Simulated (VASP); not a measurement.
# A VASP study of MnO2 (PBE + U): structure first, properties next, part 2 of 9

Wanted: the relaxed cell of MnO2 and its properties. The start is a computed cell from the Materials Project.

VASP 6.6.1, plane waves and PAW; the level of theory is named at each step.

Still holding for the runs below: The magnetic state follows from one typed start and may not be the lowest. Experiment finds antiferromagnetic order in this phase (below 92.7 K, arxiv:2401.02109), so this ferromagnetic run describes another state. The k-mesh is coarse for a metal.

So far: The structure; Relaxing cell and atoms (PBE + U).

## (2) Relaxing cell and atoms (PBE + U) (continued)

Level of this step: PBE, DFT+U (Mn d 1 eV), spin-polarised from a ferromagnetic start; plane waves and PAW (Mn_pv, O) (VASP).

The steps of the relaxation:

| step | energy less that of the first step (eV) | largest force (eV/Å) | pressure (GPa) | volume (Å³) |
| --- | --- | --- | --- | --- |
| 1 | 0.0000 | 0.0415 | 8.09 | 55.52 |
| 2 | 0.0071 | 0.2728 | -7.62 | 59.35 |
| 3 | -0.0442 | 0.1212 | -0.01 | 57.32 |
| 4 | -0.0442 | 0.1182 | 0.13 | 57.28 |
| 5 | -0.0458 | 0.0079 | 0.14 | 57.38 |

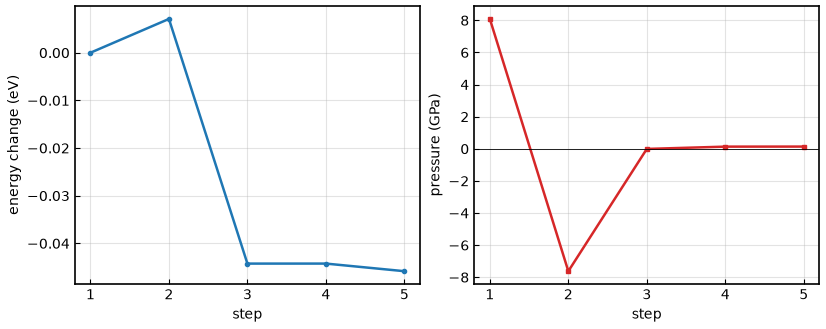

Energy and pressure along the relaxation.

| conventional cell, symmetrised | before | after | change |
| --- | --- | --- | --- |
| a (Å) | 4.400 | 4.452 | +1.2 % |
| b (Å) | 4.400 | 4.452 | +1.2 % |
| c (Å) | 2.867 | 2.895 | +1.0 % |
| volume (Å³/atom) | 9.25 | 9.56 | +3.4 % |

Final coordinates:

```xyz
6
Lattice="4.4516 0.0000 0.0000 0.0000 4.4516 0.0000 0.0000 0.0000 2.8954" Properties=species:S:1:pos:R:3 pbc="T T T"
Mn    2.2258    2.2258    1.4477
Mn    0.0000    0.0000    0.0000
O     3.5860    0.8655    1.4477
O     3.0913    3.0913    0.0000
O     0.8655    3.5860    1.4477
O     1.3603    1.3603    0.0000
```

Numbers from this step:

```
electrons                                         : 50
bands                                             : 34
irreducible k-points                              : 24
symmetry operations                               : 16
free energy (TOTEN)                               : -46.27 eV
energy at zero smearing                           : -46.27 eV
Fermi energy                                      : 4.765 eV
pressure                                          : 0.1370 GPa
moment of the cell, from the last line of the log : 6.002 μB
metallic                                          : yes
SCF cycles over all ionic steps                   : 53
```

Spin moment in the PAW sphere by atom:

| atom | spin moment in the PAW sphere (μB) |
| --- | --- |
| Mn1 | 2.80 |
| Mn2 | 2.80 |
| O3 | 0.05 |
| O4 | 0.05 |
| O5 | 0.05 |
| O6 | 0.05 |

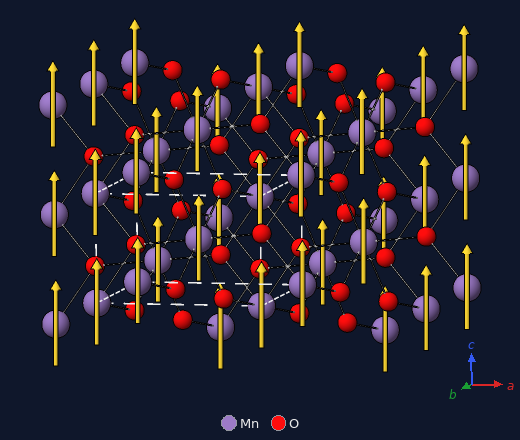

Spin moment in the PAW sphere as arrows, the longest 2.80 μB. Up and down stand for the sign. Arrows give size and sign along the axis of quantisation, drawn up and down the page. 2×2×2 cells are drawn. Some periodic images of atoms are drawn too.

It ends with a largest force of 0.008 eV/Å and a pressure of 0.14 GPa.

## (3) Second relaxation

A relaxation keeps the plane waves of the cell it began with, so it is repeated from the new cell, on a basis made for it.

File INCAR:

```
SYSTEM = MnO2
PREC = Accurate
ENCUT = 520
EDIFF = 1E-06
NELM = 100
ISMEAR = 0
SIGMA = 0.05
LREAL = .FALSE.
ALGO = Normal
GGA = PE
NBANDS = 34
ISPIN = 2
MAGMOM = 4 4 0 0 0 0
LDAU = .TRUE.
LDAUTYPE = 2
LDAUL = 2 -1
LDAUU = 1 0
LDAUJ = 0 0
LDAUPRINT = 1
LASPH = .TRUE.
LMAXMIX = 4
LORBIT = 11
LWAVE = .FALSE.
LCHARG = .FALSE.
KPAR = 2
IBRION = 2
NSW = 60
ISIF = 3
EDIFFG = -0.01
```

File POSCAR:

```
MnO2
1.0
    4.4515689296      0.0000000000      0.0000000000
    0.0000000000      4.4515689296      0.0000000000
    0.0000000000      0.0000000000      2.8954388431
Mn O
2 4
Direct
    0.5000000000      0.5000000000      0.5000000000
    0.0000000000      0.0000000000      0.0000000000
    0.8055697410      0.1944302590      0.5000000000
    0.6944302590      0.6944302590      0.0000000000
    0.1944302590      0.8055697410      0.5000000000
    0.3055697410      0.3055697410      0.0000000000
```

File KPOINTS:

```
Automatic mesh
0
Gamma
5 5 7
0 0 0
```

PAW data sets: Mn_pv and O (PBE family, release 64).

Command:

```console
$ mpirun -np 2 vasp_std
```

The log of the run:

```text
[... set-up lines as in an earlier step ...]
 entering main loop
       N       E                     dE             d eps       ncg     rms          rms(c)
DAV:   1     0.633806590036E+03    0.63381E+03   -0.28286E+04  3344   0.177E+03
DAV:   2    -0.171800526821E+01   -0.63552E+03   -0.57970E+03  3646   0.512E+02
DAV:   3    -0.610258140055E+02   -0.59308E+02   -0.58424E+02  3408   0.168E+02
DAV:   4    -0.621942088837E+02   -0.11684E+01   -0.11654E+01  3500   0.250E+01
DAV:   5    -0.622089018161E+02   -0.14693E-01   -0.14685E-01  3494   0.294E+00    0.433E+01
DAV:   6    -0.561265226616E+02    0.60824E+01   -0.10664E+02  3758   0.104E+02    0.543E+01
DAV:   7    -0.487663113120E+02    0.73602E+01   -0.68408E+01  3428   0.106E+02    0.213E+01
DAV:   8    -0.470512030867E+02    0.17151E+01   -0.65994E+00  3422   0.231E+01    0.989E+00
DAV:   9    -0.462602273014E+02    0.79098E+00   -0.16469E+00  4264   0.163E+01    0.388E+00
DAV:  10    -0.462839617993E+02   -0.23734E-01   -0.33078E-01  3418   0.396E+00    0.223E+00
DAV:  11    -0.462781126915E+02    0.58491E-02   -0.39597E-02  3450   0.181E+00    0.850E-01
DAV:  12    -0.462786944770E+02   -0.58179E-03   -0.53695E-03  3516   0.611E-01    0.408E-01
DAV:  13    -0.462777848289E+02    0.90965E-03   -0.97939E-04  3466   0.429E-01    0.178E-01
DAV:  14    -0.462776280859E+02    0.15674E-03   -0.12078E-03  3428   0.419E-01    0.411E-02
DAV:  15    -0.462776497997E+02   -0.21714E-04   -0.12534E-04  3390   0.749E-02    0.399E-02
DAV:  16    -0.462776455546E+02    0.42451E-05   -0.10894E-05  3422   0.369E-02    0.144E-02
DAV:  17    -0.462776446843E+02    0.87024E-06   -0.23046E-06  2250   0.180E-02
   1 F= -.46277645E+02 E0= -.46277471E+02  d E =-.462776E+02  mag=     6.0022
 curvature:   0.00 expect dE= 0.000E+00 dE for cont linesearch  0.000E+00
 trial: gam= 0.00000 g(F)=  0.119E-04 g(S)=  0.303E-04 ort = 0.000E+00 (trialstep = 0.100E+01)
 search vector abs. value=  0.422E-04
 reached required accuracy - stopping structural energy minimisation
```

Wall time 63 s (2 MPI ranks of AMD EPYC 7R43, shared host); peak memory 0.39 GiB; 2 min of CPU time.

From OUTCAR (step 3):

```text
  LATTYP: Found a simple tetragonal cell.
 ALAT       =     4.4515689296
 C/A-ratio  =     0.6504310927

 Found     24 irreducible k-points:

   ENCUT  =  520.0 eV  38.22 Ry    6.18 a.u.   8.28  8.28  5.38*2*pi/ulx,y,z

   NELECT =      50.0000    total number of electrons

atom =   1  type =  1  l = 2

 onsite density matrix

spin component  1

  0.6041  0.0000 -0.1970  0.0000  0.0000
  0.0000  0.7133  0.0000 -0.2385  0.0000
 -0.1970  0.0000  0.8232  0.0000 -0.0000
  0.0000 -0.2385  0.0000  0.7133  0.0000
  0.0000  0.0000 -0.0000  0.0000  0.9634

spin component  2

  0.2524  0.0000  0.1037  0.0000  0.0000
  0.0000  0.2507  0.0000  0.1056  0.0000
  0.1037  0.0000  0.1540  0.0000  0.0000
  0.0000  0.1056  0.0000  0.2507  0.0000
  0.0000  0.0000  0.0000  0.0000  0.1550

 occupancies and eigenvectors

  o =  0.0885  v =  0.0000  0.0000  0.0000  0.0000  0.0000 -0.5344  0.0000  0.8452 -0.0000 -0.0000      0.0000  0.0000  0.0000  0.0000  0.0000  0.0000  0.0000  0.0000  0.0000  0.0000
  o =  0.1451  v =  0.0000  0.0000  0.0000  0.0000  0.0000 -0.0000 -0.7071  0.0000  0.7071 -0.0000      0.0000  0.0000  0.0000  0.0000  0.0000  0.0000  0.0000  0.0000  0.0000  0.0000
  o =  0.1550  v =  0.0000  0.0000  0.0000  0.0000  0.0000  0.0000  0.0000 -0.0000 -0.0000 -1.0000      0.0000  0.0000  0.0000  0.0000  0.0000  0.0000  0.0000  0.0000  0.0000  0.0000
  o =  0.3180  v =  0.0000  0.0000  0.0000  0.0000  0.0000 -0.8452 -0.0000 -0.5344 -0.0000 -0.0000      0.0000  0.0000  0.0000  0.0000  0.0000  0.0000  0.0000  0.0000  0.0000  0.0000
  o =  0.3563  v =  0.0000  0.0000  0.0000  0.0000  0.0000  0.0000 -0.7071  0.0000 -0.7071  0.0000      0.0000  0.0000  0.0000  0.0000  0.0000  0.0000  0.0000  0.0000  0.0000  0.0000
  o =  0.4747  v =  0.0000 -0.7071  0.0000 -0.7071 -0.0000  0.0000  0.0000  0.0000  0.0000  0.0000      0.0000  0.0000  0.0000  0.0000  0.0000  0.0000  0.0000  0.0000  0.0000  0.0000
  o =  0.4882  v = -0.8620  0.0000 -0.5069  0.0000  0.0000  0.0000  0.0000  0.0000  0.0000  0.0000      0.0000  0.0000  0.0000  0.0000  0.0000  0.0000  0.0000  0.0000  0.0000  0.0000
  o =  0.9390  v = -0.5069  0.0000  0.8620  0.0000 -0.0000  0.0000  0.0000  0.0000  0.0000  0.0000      0.0000  0.0000  0.0000  0.0000  0.0000  0.0000  0.0000  0.0000  0.0000  0.0000
  o =  0.9518  v =  0.0000  0.7071  0.0000 -0.7071  0.0000  0.0000  0.0000  0.0000  0.0000  0.0000      0.0000  0.0000  0.0000  0.0000  0.0000  0.0000  0.0000  0.0000  0.0000  0.0000
  o =  0.9634  v =  0.0000 -0.0000  0.0000  0.0000  1.0000  0.0000  0.0000  0.0000  0.0000  0.0000      0.0000  0.0000  0.0000  0.0000  0.0000  0.0000  0.0000  0.0000  0.0000  0.0000

atom =   2  type =  1  l = 2

 onsite density matrix

spin component  1

  0.6041  0.0000  0.1970  0.0000 -0.0000
  0.0000  0.7133  0.0000  0.2385  0.0000
  0.1970  0.0000  0.8232  0.0000 -0.0000
  0.0000  0.2385  0.0000  0.7133  0.0000
 -0.0000  0.0000 -0.0000  0.0000  0.9634

spin component  2

  0.2524  0.0000 -0.1037  0.0000 -0.0000
  0.0000  0.2507  0.0000 -0.1056  0.0000
 -0.1037  0.0000  0.1540  0.0000 -0.0000
  0.0000 -0.1056  0.0000  0.2507  0.0000
 -0.0000  0.0000 -0.0000  0.0000  0.1550

 occupancies and eigenvectors

  o =  0.0885  v =  0.0000  0.0000  0.0000  0.0000  0.0000 -0.5344 -0.0000 -0.8452  0.0000 -0.0000      0.0000  0.0000  0.0000  0.0000  0.0000  0.0000  0.0000  0.0000  0.0000  0.0000
  o =  0.1451  v =  0.0000  0.0000  0.0000  0.0000  0.0000  0.0000 -0.7071  0.0000 -0.7071  0.0000      0.0000  0.0000  0.0000  0.0000  0.0000  0.0000  0.0000  0.0000  0.0000  0.0000
  o =  0.1550  v =  0.0000  0.0000  0.0000  0.0000  0.0000 -0.0000  0.0000 -0.0000  0.0000  1.0000      0.0000  0.0000  0.0000  0.0000  0.0000  0.0000  0.0000  0.0000  0.0000  0.0000
  o =  0.3180  v =  0.0000  0.0000  0.0000  0.0000  0.0000 -0.8452 -0.0000  0.5344  0.0000 -0.0000      0.0000  0.0000  0.0000  0.0000  0.0000  0.0000  0.0000  0.0000  0.0000  0.0000
  o =  0.3563  v =  0.0000  0.0000  0.0000  0.0000  0.0000  0.0000  0.7071  0.0000 -0.7071 -0.0000      0.0000  0.0000  0.0000  0.0000  0.0000  0.0000  0.0000  0.0000  0.0000  0.0000
  o =  0.4747  v =  0.0000  0.7071  0.0000 -0.7071 -0.0000  0.0000  0.0000  0.0000  0.0000  0.0000      0.0000  0.0000  0.0000  0.0000  0.0000  0.0000  0.0000  0.0000  0.0000  0.0000
  o =  0.4882  v = -0.8620  0.0000  0.5069  0.0000 -0.0000  0.0000  0.0000  0.0000  0.0000  0.0000      0.0000  0.0000  0.0000  0.0000  0.0000  0.0000  0.0000  0.0000  0.0000  0.0000
  o =  0.9390  v = -0.5069  0.0000 -0.8620  0.0000  0.0000  0.0000  0.0000  0.0000  0.0000  0.0000      0.0000  0.0000  0.0000  0.0000  0.0000  0.0000  0.0000  0.0000  0.0000  0.0000
  o =  0.9518  v =  0.0000  0.7071  0.0000  0.7071 -0.0000  0.0000  0.0000  0.0000  0.0000  0.0000      0.0000  0.0000  0.0000  0.0000  0.0000  0.0000  0.0000  0.0000  0.0000  0.0000
  o =  0.9634  v =  0.0000 -0.0000 -0.0000  0.0000 -1.0000  0.0000  0.0000  0.0000  0.0000  0.0000      0.0000  0.0000  0.0000  0.0000  0.0000  0.0000  0.0000  0.0000  0.0000  0.0000

 E-fermi :   4.7655

 spin component 1
 k-point     1 :       0.0000    0.0000    0.0000
  band No.  band energies     occupation
    ...
     25       3.9139      1.00000
     26       3.9139      1.00000
     27       4.4337      1.00000
     28       4.4606      1.00000
     29       4.6195      0.99998
     30       7.6158      0.00000
     31       7.6158      0.00000
     32       8.2038      0.00000
     33      12.4391      0.00000
     34      15.9181      0.00000

 k-point     2 :       0.2000    0.0000    0.0000
  band No.  band energies     occupation
    ...
     24       3.4836      1.00000
     25       3.5462      1.00000
     26       3.6928      1.00000
     27       4.3231      1.00000
     28       4.3456      1.00000
     29       5.4132      0.00000
     30       7.5320      0.00000
     31       7.5606      0.00000
     32       8.0354      0.00000
     33      12.9806      0.00000
    ...

 k-point     3 :       0.4000    0.0000    0.0000
  band No.  band energies     occupation
    ...
     24       3.2983      1.00000
     25       3.4439      1.00000
     26       3.5358      1.00000
     27       4.0959      1.00000
     28       4.1520      1.00000
     29       6.5339      0.00000
     30       7.4182      0.00000
     31       7.4485      0.00000
     32       7.4730      0.00000
     33      14.1974      0.00000
    ...

 k-point     4 :       0.2000    0.2000    0.0000
  band No.  band energies     occupation
    ...
     24       3.0389      1.00000
     25       3.5830      1.00000
     26       3.8610      1.00000
     27       4.2253      1.00000
     28       4.5474      1.00000
     29       5.5564      0.00000
     30       7.4331      0.00000
     31       7.6042      0.00000
     32       7.8284      0.00000
     33      13.4770      0.00000
    ...

  Total        0.0399610      0.0399610      0.0239870     -0.0000000      0.0000000      0.0000000
  in kB        1.1158513      1.1158513      0.6698010     -0.0000000      0.0000000      0.0000000
  external PRESSURE =       0.9671679 kB  Pullay stress =       0.0000000 kB

  energy-cutoff  :      520.00
  volume of cell :       57.38
      direct lattice vectors                 reciprocal lattice vectors
     4.451568930  0.000000000  0.000000000     0.224639900  0.000000000  0.000000000
     0.000000000  4.451568930  0.000000000     0.000000000  0.224639900  0.000000000
     0.000000000  0.000000000  2.895438843     0.000000000  0.000000000  0.345370790

 POSITION                                       TOTAL-FORCE (eV/Angst)
 -----------------------------------------------------------------------------------
      2.22578      2.22578      1.44772         0.000000     -0.000000      0.000000
      0.00000      0.00000      0.00000         0.000000     -0.000000      0.000000
      3.58605      0.86552      1.44772        -0.005549      0.005549      0.000000
      3.09130      3.09130      0.00000         0.005549      0.005549      0.000000
      0.86552      3.58605      1.44772         0.005549     -0.005549     -0.000000
      1.36026      1.36026      0.00000        -0.005549     -0.005549     -0.000000
 -----------------------------------------------------------------------------------
    total drift:                                0.000000      0.000000      0.000000

  FREE ENERGIE OF THE ION-ELECTRON SYSTEM (eV)
  ---------------------------------------------------
  free  energy   TOTEN  =       -46.2776446843 eV

  energy  without entropy=      -46.2772969700  energy(sigma->0) =      -46.27747083

 total charge
# of ion       s       p       d       tot
------------------------------------------
    1        0.342   6.443   4.847  11.633
    2        0.342   6.443   4.847  11.633
    3        1.568   3.454   0.000   5.021
    4        1.568   3.454   0.000   5.021
    5        1.568   3.454   0.000   5.021
    6        1.568   3.454   0.000   5.021
--------------------------------------------------
tot          6.955  26.701   9.695  43.351

[... 7 parts as in an earlier step ...]

[... 10 further parts left out ...]
```

CONTCAR:

```
MnO2
   1.00000000000000
     4.4515689295999996    0.0000000000000000    0.0000000000000000
     0.0000000000000000    4.4515689295999996    0.0000000000000000
     0.0000000000000000    0.0000000000000000    2.8954388431000000
  Mn              O
     2     4
Direct
     0.5000000000000000    0.5000000000000000    0.5000000000000000
     0.0000000000000000    0.0000000000000000    0.0000000000000000
     0.8055697409999993    0.1944302590000007    0.5000000000000000
     0.6944302590000007    0.6944302590000007    0.0000000000000000
     0.1944302590000007    0.8055697409999993    0.5000000000000000
     0.3055697409999993    0.3055697409999993    0.0000000000000000
```

Little changed from the start: no atom moved by 0.005 Å and no cell edge by 0.1 %.

This step gave:

* free energy (TOTEN): -46.28 eV
* energy at zero smearing: -46.28 eV
* Fermi energy: 4.766 eV
* pressure: 0.09672 GPa
* SCF cycles over all ionic steps: 17

It ends with a largest force of 0.008 eV/Å and a pressure of 0.10 GPa. The volume moved by under 0.01 %: the run met its threshold at the first step.

(Continued in part 3 of 9.)

[Lines on the potential files, build, host, timing and source positions are cut from VASP's logs without a mark.]

[Logs are printed without paths, hosts, clocks, repeated set-up lines and the standing remarks that a program may print on its own settings, such as how far it seeks lower states.]

[Hosts, paths, dates, database ids (printed as entryN), source tags and the programs' standing remarks are cut or masked in the printed files.]

[A measured line is paired with the nearest computed mode of its activity, which favours agreement.]

[In band tables of VASP the shares of atoms and orbitals are scaled to a sum of 1 inside the atoms' spheres.]
